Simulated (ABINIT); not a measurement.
Related calculations, starting from WS2 (Tungstenite).

Symmetry: R3m, No. 160, trigonal system. Conventional cell: a = 3.158 Å, b = 3.158 Å, c = 18.490 Å, α = 90.00°, β = 90.00°, γ = 120.00°. W has 6 S at 2.39 to 2.42 Å nearest. S has 3 W at 2.39 Å nearest. Nearest to S lie 3 W at 2.42 Å. Farther neighbours and most contacts between anions are not listed.

```xyz
3
Lattice="1.5790 0.9116 6.1633 -1.5790 0.9116 6.1633 0.0000 -1.8233 6.1633" Properties=species:S:1:pos:R:3 pbc="T T T"
W     0.0000    0.0000    0.0000
S     0.0000    0.0000    4.6170
S     0.0000    0.0000    7.7473
```

The cell and positions come from the Crystallography Open Database and are kept as given unless a step says otherwise. Spin-orbit coupling is left out unless a run names it.

G0W0 on LDA (4×4×4 mesh, Godby-Needs plasmon pole), bands and screening cutoff raised together. Program: ABINIT 10.8.3.

| run | 1000 / bands | G0W0 gap (eV) |
| --- | --- | --- |
| 445 bands, screening to 292.8 eV | 2.247 | 1.885 |
| 202 bands, screening to 169 eV | 4.95 | 1.867 |
| 137 bands, screening to 127.6 eV | 7.299 | 1.844 |
| 91 bands, screening to 93.9 eV | 10.99 | 1.834 |

Question: Fit the values against 1000 / bands by a straight line and predict the withheld run, 304 bands, screening to 225.3 eV (1000 / bands = 3.289). How good is the prediction?

Least squares: the means are x = 6.371 and y = 1.858 eV; Σ(x − x̄)(y − ȳ) = -0.248 and Σ(x − x̄)² = 41.21, so the slope is -0.006017.

G0W0: 1.896 −0.00602 x eV, with an r.m.s. residual of 0.005 eV. It predicts 1.876 eV; the run gave 1.876 eV, a miss of +0.000 eV, 0 % of the range of the series. The prediction is good.

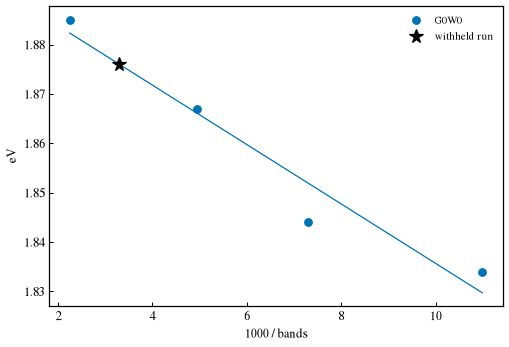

The fit and the withheld run.

The intercept estimates the gap at the basis limit on this mesh.

Limits: not at the basis limit; no spin-orbit coupling.

Wall times in the study that this comes from, which may hold more runs than are used here (ABINIT, LDA, WS2, 3 atoms, cutoff 29 Ha), all on 4 MPI ranks of Arm Neoverse V1, shared host:

| run | k-mesh | bands | screening cutoff | frequencies | wall time |
| --- | --- | --- | --- | --- | --- |
| SCF | 8×8×8 | – | – | – | 85 s |
| states at fixed density | 4×4×4 | 649 | – | – | 97 s |
| screening | 4×4×4 | 91 | 3.5 Ha | plasmon pole | 2.1 min |
| G0W0 self-energy | 4×4×4 | 91 | 3.5 Ha | plasmon pole | 24 s |
| screening | 4×4×4 | 137 | 4.7 Ha | plasmon pole | 4.9 min |
| G0W0 self-energy | 4×4×4 | 137 | 4.7 Ha | plasmon pole | 49 s |
| screening | 4×4×4 | 202 | 6.2 Ha | plasmon pole | 8.2 min |
| G0W0 self-energy | 4×4×4 | 202 | 6.2 Ha | plasmon pole | 2.1 min |
| screening | 4×4×4 | 304 | 8.3 Ha | plasmon pole | 14 min |
| G0W0 self-energy | 4×4×4 | 304 | 8.3 Ha | plasmon pole | 5.1 min |
| screening | 4×4×4 | 445 | 10.8 Ha | plasmon pole | 34 min |
| G0W0 self-energy | 4×4×4 | 445 | 10.8 Ha | plasmon pole | 16 min |

Each time is that of one step. Some steps read the files of earlier runs, which need not all be listed here.

[Paths, hosts, dates, memory and timing lines, banners, echoed tables and standing remarks are left out of the program output.]

[Logs are printed without paths, hosts, clocks, repeated set-up lines and the standing remarks that a program may print on its own settings, such as how far it seeks lower states.]

[Runs of the session that timed out or met a known fault of the program may be left out.]

[Hosts, paths, dates, database ids (printed as entryN), source tags and the programs' standing remarks are cut or masked in the printed files.]

[G0W0 gaps are taken among the corrected bands and points alone; a level outside them can change the order at an edge.]

[Where the unnamed code stands beside ABINIT at settings called matched, ABINIT's density can come from a denser mesh and the files from another edition; pairs whose starting gaps differed by over 0.03 eV were left out, so agreement reads better than it is.]
